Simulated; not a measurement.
**C2H8Si: single-point calculation**

C2H8Si, computed with RKS BLYP-D4/def2-TZVPP.

The geometry comes from this level: PBE0-D4/def2-TZVP.

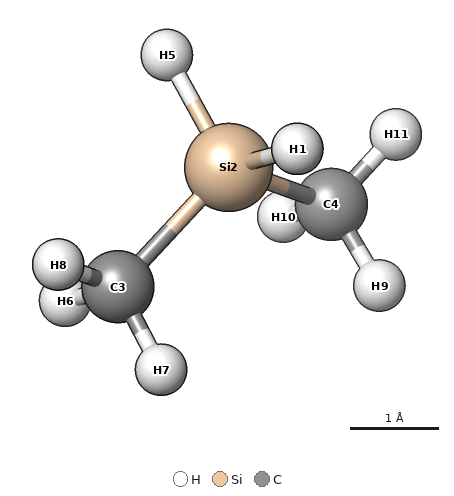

Fig. 1: The input geometry (ball-and-stick view, seen at a tilt; atoms are numbered from 1 in the order of the input). Bond lengths as drawn: C–H 1.09 Å, C–Si 1.87 Å and H–Si 1.49 Å.

## The input
```yaml
crystal:
  periodic: [false, false, false]
  atoms:
    - {symbol: H, position_ang: [0.872993, -0.603983, 0.728397]}
    - {symbol: Si, position_ang: [-0.241923, -1.116780, -0.118864]}
    - {symbol: C, position_ang: [0.237702, -0.992942, -1.923883]}
    - {symbol: C, position_ang: [-1.799844, -0.144809, 0.243913]}
    - {symbol: H, position_ang: [-0.452967, -2.548039, 0.242808]}
    - {symbol: H, position_ang: [-0.556358, -1.383118, -2.565552]}
    - {symbol: H, position_ang: [0.420619, 0.046517, -2.207728]}
    - {symbol: H, position_ang: [1.146823, -1.562907, -2.128756]}
    - {symbol: H, position_ang: [-1.662450, 0.913439, 0.007843]}
    - {symbol: H, position_ang: [-2.638257, -0.516900, -0.350332]}
    - {symbol: H, position_ang: [-2.074214, -0.221699, 1.298497]}
basis:
  gaussian: {orbitals: def2-TZVPP}
hamiltonian: {xc: {name: BLYP}, dispersion: d4}
```

Launched with:
```bash
dft run in.yaml --threads 4 --pin off --events-out ev --progress --plain --max-ram 66560MiB --backend cpu
```

## What the program printed
```
Functional definition: BLYP
  name "BLYP"
  cite "Becke, Phys. Rev. A 38, 3098 (1988) doi:10.1103/PhysRevA.38.3098"
  cite "Lee, Yang & Parr, Phys. Rev. B 37, 785 (1988) doi:10.1103/PhysRevB.37.785"
  parameter beta = 0.0042
  parameter a = 0.04918
  parameter b = 0.132
  parameter c = 0.2533
  parameter d = 0.349
  exchange = b88_x(beta = beta)
  correlation = lyp_c(a = a, b = b, c = c, d = d)
1120 factors; their error is unknown
mean field evaluation 1: about -10065.0587 eV, gradient 8.7e1 eV
mean field evaluation 2: about -10039.6120 eV, gradient 1.2e2 eV
mean field evaluation 4: about -10082.0630 eV, gradient 5.6e0 eV
mean field evaluation 8: about -10082.1457 eV, gradient 8.0e-2 eV
mean field evaluation 16: about -10082.1131 eV, gradient 3.7e-5 eV
mean field -10082.11306057 eV, -370.5108210741 hartree, gradient 3.7e-5 eV, S^2 0.000000; 0 other end points of the search recorded, 0 dependent functions left out
reference -10082.11344233 eV, -370.5108351035 hartree; 17, 17 occupied and 199, 199 virtual orbitals, 1120 factors
Total energy: -10082.49927942 eV, -370.5250143553 hartree
```

## Key numbers

- outcome: converged
- total energy: −10082.4993 eV
- mean-field energy: −10082.1134 eV
- dispersion energy: −0.3858 eV
- SCF solution under orbital rotations: stable
- hardware: 4 CPU threads, shared host
- wall time: 0.95 s (CPU time 3.2 s)
- peak memory: 0.89 GiB

Hardware used: 4 threads of AMD EPYC 7R13. The machine was shared, and the program was a development build.
